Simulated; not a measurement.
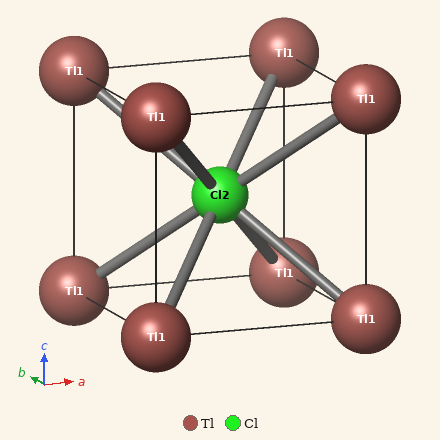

The system is TlCl (Pm-3m, No. 221; 2 atoms in the cell); the picture shows the reference structure. The cell is strained homogeneously, by one strain along x and y and another along z, with fractional coordinates fixed (x, y and z along the cube axes). Coordinates scanned: (1) strain along x and y; (2) strain along z. The scan uses a 5 × 5 grid. Energies: meV/atom, counted from the lowest grid point. The reference cell is the one listed in the database, not relaxed at this level. All numbers below come from DFT LDA, scalar-relativistic, plane waves, PAW. Settings: cutoff 420 eV, k-mesh 8×8×8, gaussian smearing 0.05 eV, no spin polarisation.

Its coordinates:

```xyz
2
Lattice="3.8340 0.0000 0.0000 0.0000 3.8340 0.0000 0.0000 0.0000 3.8340" Properties=species:S:1:pos:R:3 pbc="T T T"
Tl    0.0000    0.0000    0.0000
Cl    1.9170    1.9170    1.9170
```

Range: strain along x and y from −8 to 8 %; strain along z from −8 to 8 %.

**What will the energy surface look like?**

The lowest grid point is at strain along x and y = −4 %, strain along z = −4 %. No other kind of well shows on this grid. The highest grid point, strain along x and y = 8 %, strain along z = 8 %, lies 245 meV/atom above the lowest. The gap on the k-mesh is 1.5 eV at the lowest point and runs from 1.0 to 2.3 eV over the map.

```
strain along z ↓, strain along x and y →  −8  −4   0    4    8
                                       8  38  51  96  163  245
                                       4  20  22  60  123  203
                                       0  18   5  33   90  169
                                      −4  32   0  16   66  141
                                      −8  65  11  12   54  124
```

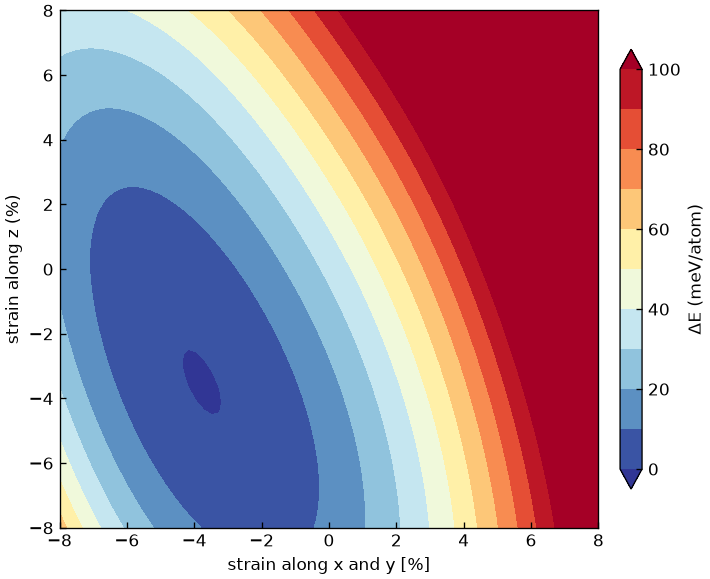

The picture shows filled contours, one colour for all values above the top of the scale. Between grid points the surface is interpolated.
